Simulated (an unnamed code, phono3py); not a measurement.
# Scattering channels in SrO (Fm-3m), one at a time

Aim: with force constants in hand, see how mesh, solver, isotopes and boundaries change the conductivity of SrO.

Measurements to reproduce:
- thermal conductivity 12 W/m/K near room temperature (given in “Combining the AFLOW GIBBS and Elastic Libraries to efficiently and robustly screen thermo-mechanical properties of solids”, 2017, arXiv:1611.05714)
- thermal conductivity 12 W/m/K near room temperature (given in “Predicting the lattice thermal conductivity of solids by solving the Boltzmann transport equation: AFLOW - AAPL an automated, accurate and efficient framework”, 2017, arXiv:1611.05481)

Program: the unnamed code and phono3py 4.10.0. Level of theory: DFT LDA, scalar-relativistic, plane waves, PAW; PAW set soft_1, in the first sound run; inputs show where later runs differ. Results are calculated unless marked as measured.

The database entry behind the starting cell differs from later determinations by our own check (about 0.5 % short), so it need not match the best structure at ambient conditions.

### Step 1. The starting structure

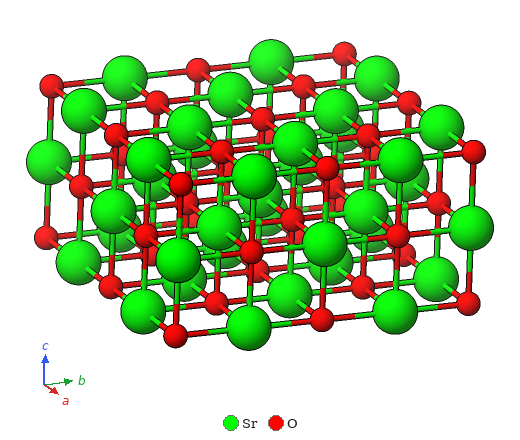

Start, viewed slightly off an axis; strontium green, oxygen red. 2×2×1 cells are drawn. This picture shows the conventional cell, with its axes. Some periodic images of atoms are drawn too.

Coordinates:

```cif
data_structure
_symmetry_space_group_name_H-M 'P 1'
_symmetry_Int_Tables_number 1
_cell_length_a 3.5813
_cell_length_b 3.5813
_cell_length_c 3.5813
_cell_angle_alpha 60.000
_cell_angle_beta 60.000
_cell_angle_gamma 60.000
_cell_volume 32.48
loop_
_atom_site_label
_atom_site_type_symbol
_atom_site_fract_x
_atom_site_fract_y
_atom_site_fract_z
_atom_site_occupancy
Sr1 Sr 0.50000 0.50000 0.50000 1
O2 O 0.00000 0.00000 0.00000 1
```

### Step 2. The earlier run that gave the force constants

Input file input.yaml:

```yaml
crystal:
  lattice:
    - [0.0, 2.532341022, 2.532341022]
    - [2.532341022, 0.0, 2.532341022]
    - [2.532341022, 2.532341022, 0.0]
  atoms:
    - { symbol: Sr, position: [0.5, 0.5, 0.5] }
    - { symbol: O, position: [0.0, 0.0, 0.0] }
kpoints:
  mp_grid: { grid: [6, 6, 6] }
hamiltonian:
  xc: lda
  pseudopotentials: { kind: paw, paw: { folder: soft_1 }, xc_functional: pbe }
scf:
  occupations: { method: fixed }
  lower_state_search: "off"
output:
  eigenvalues: true
phonons:
  method: fd
  dielectric: true
  qmesh: [6, 6, 6]
  temperatures: { t_max: 1000, t_step: 50 }
  qpath:
    path:
      - [[0.0, 0.0, 0.0], [0.5, 0.0, 0.5], [0.5, 0.25, 0.75], [0.375, 0.375, 0.75], [0.0, 0.0, 0.0], [0.5, 0.5, 0.5], [0.625, 0.25, 0.625], [0.5, 0.25, 0.75], [0.5, 0.5, 0.5], [0.375, 0.375, 0.75]]
      - [[0.625, 0.25, 0.625], [0.5, 0.0, 0.5]]
    npoints: 10
  third_order: { supercell: [3, 3, 3], pair_cutoff: 4.536 }
  lattice_thermal_conductivity:
    qmesh: [21, 21, 21]
    temperatures: [50.0, 100.0, 150.0, 200.0, 300.0, 400.0, 500.0, 600.0, 800.0, 1000.0]
    isotope_mass_variance:
      - { species: O, variance: 3.359e-05 }
      - { species: Sr, variance: 6.1e-05 }
```

On the command line:

```
$ dft run input.yaml --threads 18 --pin off --max-ram 92160MiB --backend cuda --events-out ev --progress --plain --runs-dir out --max-vram 78GiB
```

The job ended after 66 s (1 × NVIDIA GB200 with 18 threads of Arm Neoverse V2, shared host; peak memory 1.6 GiB; 7.9 min of CPU time).

This step gave:

```
highest frequency            : 472.1 cm⁻¹
κ at 300 K (relaxation time) : 17.52 W/m/K
κ at 300 K (full solution)   : 17.82 W/m/K
dipole term                  : run
third-order blocks           : 686
```

### Step 3. Relaxation-time solution

The base run: each mode relaxes on its own with natural isotopes, and rates are split into normal and umklapp parts.

This step: DFT LDA, scalar-relativistic, plane waves, PAW; PAW set soft_1; phono3py on the unnamed code's force constants (phono3py 4.10.0).

Input file phono3py.yaml:

```yaml
phono3py:
  version: "4.10.0"
  frequency_unit_conversion_factor: 15.633302
  symmetry_tolerance: 1.00000e-05

physical_unit:
  atomic_mass: "AMU"
  length: "angstrom"

space_group:
  type: "Fm-3m"
  number: 225
  Hall_symbol: "-F 4 2 3"

primitive_matrix:
- [  1.000000000000000,  0.000000000000000,  0.000000000000000 ]
- [  0.000000000000000,  1.000000000000000,  0.000000000000000 ]
- [  0.000000000000000,  0.000000000000000,  1.000000000000000 ]

supercell_matrix:
- [   3,   0,   0 ]
- [   0,   3,   0 ]
- [   0,   0,   3 ]

# [primitive_cell block left out]
unit_cell:
  lattice:
  - [     0.000000000000000,     2.532341022000000,     2.532341022000000 ] # a
  - [     2.532341022000000,     0.000000000000000,     2.532341022000000 ] # b
  - [     2.532341022000000,     2.532341022000000,     0.000000000000000 ] # c
  points:
  - symbol: Sr # 1
    coordinates: [  0.500000000000000,  0.500000000000000,  0.500000000000000 ]
    mass: 87.620000
    reduced_to: 1
  - symbol: O # 2
    coordinates: [  0.000000000000000,  0.000000000000000,  0.000000000000000 ]
    mass: 15.999000
    reduced_to: 2

# [supercell block left out]
phonon_supercell_matrix:
- [   6,   0,   0 ]
- [   0,   6,   0 ]
- [   0,   0,   6 ]

# [phonon_primitive_cell block left out]
# [phonon_supercell block left out]
nac:
  born_effective_charge:
  - # 1 (Sr)
    - [  2.473038633522776,  0.000000000000000,  0.000000000000000 ]
    - [  0.000000000000000,  2.473038633522776,  0.000000000000000 ]
    - [  0.000000000000000,  0.000000000000000,  2.473038633522776 ]
  - # 2 (O)
    - [ -2.473038633522776,  0.000000000000000,  0.000000000000000 ]
    - [  0.000000000000000, -2.473038633522776,  0.000000000000000 ]
    - [  0.000000000000000,  0.000000000000000, -2.473038633522776 ]
  dielectric_constant:
    - [  3.864138585864540,  0.000000000000000,  0.000000000000000 ]
    - [  0.000000000000000,  3.864138585864540,  0.000000000000000 ]
    - [  0.000000000000000,  0.000000000000000,  3.864138585864540 ]
  unit_conversion_factor: 14.399645
```

On the command line:

```
$ phono3py phono3py.yaml --mesh 21 21 21 --br --isotope --nu --ts 50 100 150 200 300 400 500 600 800 1000
```

What it wrote:

```text
Rust backend (phonors) using rayon (8 threads).
Running in phono3py.load mode.
Spglib version 2.8.0
----------------------------- General settings -----------------------------
Run mode: conductivity-RTA
HDF5 data compression filter: gzip
Crystal structure was read from "phono3py.yaml".
Supercell (dim): [3 3 3]
Phonon supercell (dim-fc2): [6 6 6]
Primitive matrix:
  [1. 0. 0.]
  [0. 1. 0.]
  [0. 0. 1.]
Spacegroup: Fm-3m (225)
Use -v option to watch primitive cell, unit cell, and supercell structures.
NAC parameters were read from "phono3py.yaml".
fc3 was read from "fc3.hdf5".
fc2 was read from "fc2.hdf5".
----------------------------- Force constants ------------------------------
Max drift of fc3: 0.00000400 (xxx) 0.00000400 (xxx) 0.00000400 (xxx)
Max drift of fc2: 0.00003000 (xx) 0.00003000 (xx)
--------------------------- Calculation settings ---------------------------
Non-analytical term correction (NAC): True
NAC unit conversion factor:  14.39964
BZ integration: Tetrahedron-method
Temperature:  50.0  100.0  150.0  200.0  300.0 ... 1000.0
Cutoff frequency: 0.01
Mesh sampling: [ 21 21 21 ]
Generating grid system ... [ 21 21 21 ]
fc3-r2q-transformation over three atoms: True
========================== Warning ==========================
 Phonon frequency of band index 1 at Gamma is calculated to be 0.010187.
 But this frequency is forced to be zero.
=============================================================
========================== Warning ==========================
 Phonon frequency of band index 2 at Gamma is calculated to be 0.010187.
 But this frequency is forced to be zero.
=============================================================
========================== Warning ==========================
 Phonon frequency of band index 3 at Gamma is calculated to be 0.010187.
 But this frequency is forced to be zero.
=============================================================
--------------------------- Phonon calculations ----------------------------
Use NAC by Gonze et al. (no real space sum in current implementation)
  PRB 50, 13035(R) (1994), PRB 55, 10355 (1997)
  G-cutoff distance: 1.30, Number of G-points: 307, Lambda: 0.27
Running harmonic phonon calculations...
-------------------- Lattice thermal conductivity (RTA) --------------------
Running heat capacity calculations...
Running velocity calculations...
Running isotope scattering calculations with tetrahedron method...
======================= Grid point 0 (1/286) =======================
q-point: ( 0.00  0.00  0.00)
Boundary mean free path (millimeter): 1000.000
Mass variance parameters: 6.10e-05 3.36e-05
Number of triplets: 286
Frequency     group velocity (x, y, z)     |gv|
   0.010   (   0.000    0.000    0.000)    0.000
   0.010   (   0.000    0.000    0.000)    0.000
   0.010   (   0.000    0.000    0.000)    0.000
   6.462   (   0.000    0.000    0.000)    0.000
   6.462   (   0.000    0.000    0.000)    0.000
   6.462   (   0.000    0.000    0.000)    0.000
======================= Grid point 1 (2/286) =======================
q-point: ( 0.05  0.00  0.00)
Boundary mean free path (millimeter): 1000.000
Mass variance parameters: 6.10e-05 3.36e-05
Number of triplets: 891
Frequency     group velocity (x, y, z)     |gv|
   0.588   ( -20.497   20.497   20.497)   35.501
   0.588   ( -20.497   20.497   20.497)   35.501
   0.952   ( -33.544   33.544   33.544)   58.099
   6.513   (  -3.563    3.563    3.563)    6.171
   6.513   (  -3.563    3.563    3.563)    6.171
  14.158   (   1.453   -1.453   -1.453)    2.517
[283 grid points left out]
======================= Grid point 2458 (286/286) =======================
q-point: ( 0.71  0.48  0.24)
Boundary mean free path (millimeter): 1000.000
Mass variance parameters: 6.10e-05 3.36e-05
Number of triplets: 2431
Frequency     group velocity (x, y, z)     |gv|
   4.489   (   0.000    0.268    9.591)    9.595
   5.051   (  -0.000   16.273    1.917)   16.386
   5.253   (   0.000  -13.617   -8.946)   16.293
   8.435   (  -0.000   16.306    0.977)   16.335
   8.568   (   0.000  -14.128    3.970)   14.676
   9.860   (  -0.000    3.765  -14.002)   14.500
=================== End of collection of collisions ===================
----------- Thermal conductivity (W/m-k) with tetrahedron method -----------
#  T(K)        xx         yy         zz         yz         xz         xy
   50.0     302.169    302.169    302.169     -0.000     -0.000     -0.000
  100.0      74.408     74.408     74.408     -0.000     -0.000     -0.000
  150.0      40.226     40.226     40.226     -0.000     -0.000     -0.000
  200.0      27.758     27.758     27.758     -0.000     -0.000     -0.000
  300.0      17.390     17.390     17.390     -0.000     -0.000     -0.000
  400.0      12.759     12.759     12.759     -0.000     -0.000     -0.000
  500.0      10.105     10.105     10.105     -0.000     -0.000     -0.000
  600.0       8.375      8.375      8.375     -0.000     -0.000     -0.000
  800.0       6.248      6.248      6.248     -0.000     -0.000     -0.000
 1000.0       4.987      4.987      4.987     -0.000     -0.000     -0.000

Thermal conductivity related properties were written into
"kappa-m212121.hdf5".
Summary of calculation was written in "phono3py.yaml".
```

The job ended after 59 s (8 threads of AMD EPYC 7R43, shared host; peak memory 0.14 GiB).

This step gave:

```
κ at 300 K                                       : 17.39 W/m/K
κ xx, yy, zz at 300 K                            : 17.39, 17.39, 17.39 W/m/K
normal share of three-phonon scattering at 300 K : 0.498
```

W/m/K. Kappa, by row:

| T (K) | xx | yy | zz | yz | xz | xy |
| --- | --- | --- | --- | --- | --- | --- |
| 50 | 302.2 | 302.2 | 302.2 | 0 | 0 | 0 |
| 100 | 74.41 | 74.41 | 74.41 | 0 | 0 | 0 |
| 150 | 40.23 | 40.23 | 40.23 | 0 | 0 | 0 |
| 200 | 27.76 | 27.76 | 27.76 | 0 | 0 | 0 |
| 300 | 17.39 | 17.39 | 17.39 | 0 | 0 | 0 |
| 400 | 12.76 | 12.76 | 12.76 | 0 | 0 | 0 |
| 500 | 10.1 | 10.1 | 10.1 | 0 | 0 | 0 |
| 600 | 8.375 | 8.375 | 8.375 | 0 | 0 | 0 |
| 800 | 6.248 | 6.248 | 6.248 | 0 | 0 | 0 |
| 1000 | 4.987 | 4.987 | 4.987 | 0 | 0 | 0 |

Lattice thermal conductivity, xx against temperature:

| temperature (K) | lattice thermal conductivity, xx (W/m/K) |
| --- | --- |
| 50 | 302 |
| 100 | 74.4 |
| 150 | 40.2 |
| 200 | 27.8 |
| 300 | 17.4 |
| 400 | 12.8 |
| 500 | 10.1 |
| 600 | 8.38 |
| 800 | 6.25 |
| 1000 | 4.99 |

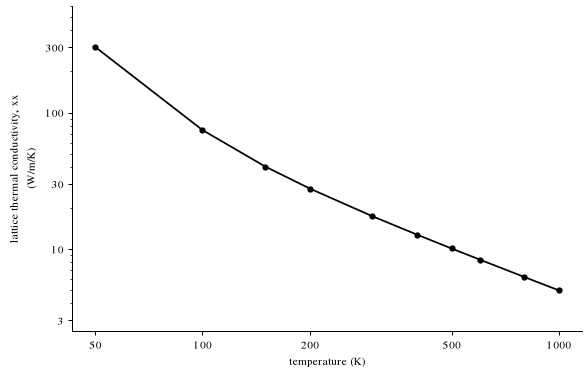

Lattice thermal conductivity, xx, plotted against temperature.

The mean scattering rate at 300 K by frequency:

| frequency (THz) | normal (1/ps) | umklapp (1/ps) |
| --- | --- | --- |
| 0.30 | 0.017 | 4.6e-4 |
| 0.89 | 0.00974 | 0.00181 |
| 1.48 | 0.0213 | 0.00554 |
| 2.07 | 0.0778 | 0.0326 |
| 2.66 | 0.166 | 0.103 |
| 3.25 | 0.158 | 0.17 |
| 3.84 | 0.147 | 0.206 |
| 4.43 | 0.228 | 0.292 |
| 5.02 | 0.34 | 0.366 |
| 5.61 | 0.282 | 0.21 |
| 6.20 | 0.223 | 0.187 |
| 6.79 | 0.464 | 0.244 |
| 7.38 | 0.648 | 0.596 |
| 7.97 | 0.639 | 0.755 |
| 8.56 | 0.619 | 0.877 |
| 9.15 | 0.983 | 0.922 |
| 9.74 | 0.965 | 1.08 |
| 10.33 | 1.7 | 1.71 |
| 10.92 | 2.73 | 3.83 |
| 11.52 | 3.17 | 4.93 |
| 12.11 | 2.27 | 3.27 |
| 12.70 | 1.56 | 1.1 |
| 13.29 | 1.46 | 0.703 |
| 13.88 | 1.55 | 0.428 |

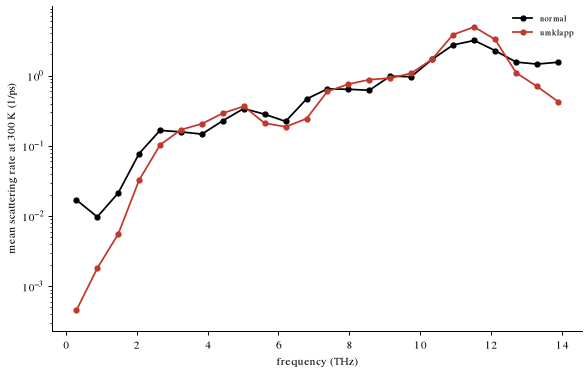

Mean scattering rate at 300 K against frequency.

The base value at 300 K is 17.4 W/(m K).

The lattice thermal conductivity, xx is 17.4 W/m/K at 300 K, going as T^-1.1 above 200 K.

### Step 4. Two programs, one set of constants

This step: DFT LDA, scalar-relativistic, plane waves, PAW; PAW set soft_1 (unnamed code).

The unnamed code's figure includes its coherence part. Comparison, by row:

| T (K) | unnamed-code RTA (W/m/K) | phono3py RTA (W/m/K) | difference (%) |
| --- | --- | --- | --- |
| 50 | 302.7 | 302.2 | -0.17 |
| 100 | 74.54 | 74.41 | -0.17 |
| 150 | 40.34 | 40.23 | -0.27 |
| 200 | 27.87 | 27.76 | -0.39 |
| 300 | 17.52 | 17.39 | -0.74 |
| 400 | 12.91 | 12.76 | -1.16 |
| 500 | 10.27 | 10.1 | -1.66 |
| 600 | 8.553 | 8.375 | -2.08 |
| 800 | 6.449 | 6.248 | -3.12 |
| 1000 | 5.205 | 4.987 | -4.19 |

### Step 5. Without isotopes, third order supercell 3×3×3, supercell 6×6×6

Leaving out the isotope term shows how much the natural mass disorder scatters.

This step: DFT LDA, scalar-relativistic, plane waves, PAW; PAW set soft_1; phono3py on the unnamed code's force constants (phono3py 4.10.0).

phono3py.yaml is that of step 3.

On the command line:

```
$ phono3py phono3py.yaml --mesh 21 21 21 --br --ts 50 100 150 200 300 400 500 600 800 1000
```

What it wrote:

```text
[banner, memory and clock lines left out]
Rust backend (phonors) using rayon (8 threads).
Running in phono3py.load mode.
Spglib version 2.8.0
----------------------------- General settings -----------------------------
Run mode: conductivity-RTA
HDF5 data compression filter: gzip
Crystal structure was read from "phono3py.yaml".
Supercell (dim): [3 3 3]
Phonon supercell (dim-fc2): [6 6 6]
Primitive matrix:
  [1. 0. 0.]
  [0. 1. 0.]
  [0. 0. 1.]
Spacegroup: Fm-3m (225)
Use -v option to watch primitive cell, unit cell, and supercell structures.
NAC parameters were read from "phono3py.yaml".
fc3 was read from "fc3.hdf5".
fc2 was read from "fc2.hdf5".
----------------------------- Force constants ------------------------------
Max drift of fc3: 0.00000400 (xxx) 0.00000400 (xxx) 0.00000400 (xxx)
Max drift of fc2: 0.00003000 (xx) 0.00003000 (xx)
--------------------------- Calculation settings ---------------------------
Non-analytical term correction (NAC): True
NAC unit conversion factor:  14.39964
BZ integration: Tetrahedron-method
Temperature:  50.0  100.0  150.0  200.0  300.0 ... 1000.0
Cutoff frequency: 0.01
Mesh sampling: [ 21 21 21 ]
Generating grid system ... [ 21 21 21 ]
fc3-r2q-transformation over three atoms: True
========================== Warning ==========================
 Phonon frequency of band index 1 at Gamma is calculated to be 0.010187.
 But this frequency is forced to be zero.
========================== Warning ==========================
 Phonon frequency of band index 2 at Gamma is calculated to be 0.010187.
 But this frequency is forced to be zero.
========================== Warning ==========================
 Phonon frequency of band index 3 at Gamma is calculated to be 0.010187.
 But this frequency is forced to be zero.
--------------------------- Phonon calculations ----------------------------
  PRB 50, 13035(R) (1994), PRB 55, 10355 (1997)
  G-cutoff distance: 1.30, Number of G-points: 307, Lambda: 0.27
Running harmonic phonon calculations...
-------------------- Lattice thermal conductivity (RTA) --------------------
Running heat capacity calculations...
Running velocity calculations...
======================= Grid point 0 (1/286) =======================
q-point: ( 0.00  0.00  0.00)
Boundary mean free path (millimeter): 1000.000
Number of triplets: 286
Frequency     group velocity (x, y, z)     |gv|
   0.010   (   0.000    0.000    0.000)    0.000
   0.010   (   0.000    0.000    0.000)    0.000
   0.010   (   0.000    0.000    0.000)    0.000
   6.462   (   0.000    0.000    0.000)    0.000
   6.462   (   0.000    0.000    0.000)    0.000
   6.462   (   0.000    0.000    0.000)    0.000
======================= Grid point 1 (2/286) =======================
q-point: ( 0.05  0.00  0.00)
Boundary mean free path (millimeter): 1000.000
Number of triplets: 891
Frequency     group velocity (x, y, z)     |gv|
   0.588   ( -20.497   20.497   20.497)   35.501
   0.588   ( -20.497   20.497   20.497)   35.501
   0.952   ( -33.544   33.544   33.544)   58.099
   6.513   (  -3.563    3.563    3.563)    6.171
   6.513   (  -3.563    3.563    3.563)    6.171
  14.158   (   1.453   -1.453   -1.453)    2.517
[283 grid points left out]
======================= Grid point 2458 (286/286) =======================
q-point: ( 0.71  0.48  0.24)
Boundary mean free path (millimeter): 1000.000
Number of triplets: 2431
Frequency     group velocity (x, y, z)     |gv|
   4.489   (   0.000    0.268    9.591)    9.595
   5.051   (  -0.000   16.273    1.917)   16.386
   5.253   (   0.000  -13.617   -8.946)   16.293
   8.435   (  -0.000   16.306    0.977)   16.335
   8.568   (   0.000  -14.128    3.970)   14.676
   9.860   (  -0.000    3.765  -14.002)   14.500
=================== End of collection of collisions ===================
----------- Thermal conductivity (W/m-k) with tetrahedron method -----------
#  T(K)        xx         yy         zz         yz         xz         xy
   50.0     331.009    331.009    331.009     -0.000     -0.000     -0.000
  100.0      75.938     75.938     75.938     -0.000     -0.000     -0.000
  150.0      40.648     40.648     40.648     -0.000     -0.000     -0.000
  200.0      27.954     27.954     27.954     -0.000     -0.000     -0.000
  300.0      17.465     17.465     17.465     -0.000     -0.000     -0.000
  400.0      12.799     12.799     12.799     -0.000     -0.000     -0.000
  500.0      10.130     10.130     10.130     -0.000     -0.000     -0.000
  600.0       8.392      8.392      8.392     -0.000     -0.000     -0.000
  800.0       6.258      6.258      6.258     -0.000     -0.000     -0.000
 1000.0       4.993      4.993      4.993     -0.000     -0.000     -0.000

Thermal conductivity related properties were written into
"kappa-m212121.hdf5".
Summary of calculation was written in "phono3py.yaml".
```

It took 54 s on 8 threads; peak memory 0.13 GiB; 6.3 min of CPU time.

Numbers from this step:

```
κ at 300 K            : 17.46 W/m/K
κ xx, yy, zz at 300 K : 17.46, 17.46, 17.46 W/m/K
```

W/m/K. Kappa, by row:

| T (K) | xx | yy | zz | yz | xz | xy |
| --- | --- | --- | --- | --- | --- | --- |
| 50 | 331 | 331 | 331 | 0 | 0 | 0 |
| 100 | 75.94 | 75.94 | 75.94 | 0 | 0 | 0 |
| 150 | 40.65 | 40.65 | 40.65 | 0 | 0 | 0 |
| 200 | 27.95 | 27.95 | 27.95 | 0 | 0 | 0 |
| 300 | 17.46 | 17.46 | 17.46 | 0 | 0 | 0 |
| 400 | 12.8 | 12.8 | 12.8 | 0 | 0 | 0 |
| 500 | 10.13 | 10.13 | 10.13 | 0 | 0 | 0 |
| 600 | 8.392 | 8.392 | 8.392 | 0 | 0 | 0 |
| 800 | 6.258 | 6.258 | 6.258 | 0 | 0 | 0 |
| 1000 | 4.993 | 4.993 | 4.993 | 0 | 0 | 0 |

κ at 300 K goes from 17.4 in the base run to 17.5 W/(m K).

(Part 1 of 6 ends here.)

[Logs are printed without paths, hosts, clocks, repeated set-up lines and the standing remarks that a program may print on its own settings, such as how far it seeks lower states.]

[Hosts, paths, dates, database ids (printed as entryN), source tags and the programs' standing remarks are cut or masked in the printed files.]

[A step with changed settings may run another functional than the one named; its input shows which.]

[Pressures of single members of a volume series are the stress at the run's cutoff; with an incomplete basis they can lie off −dE/dV of the same runs, and they are not shown converged.]
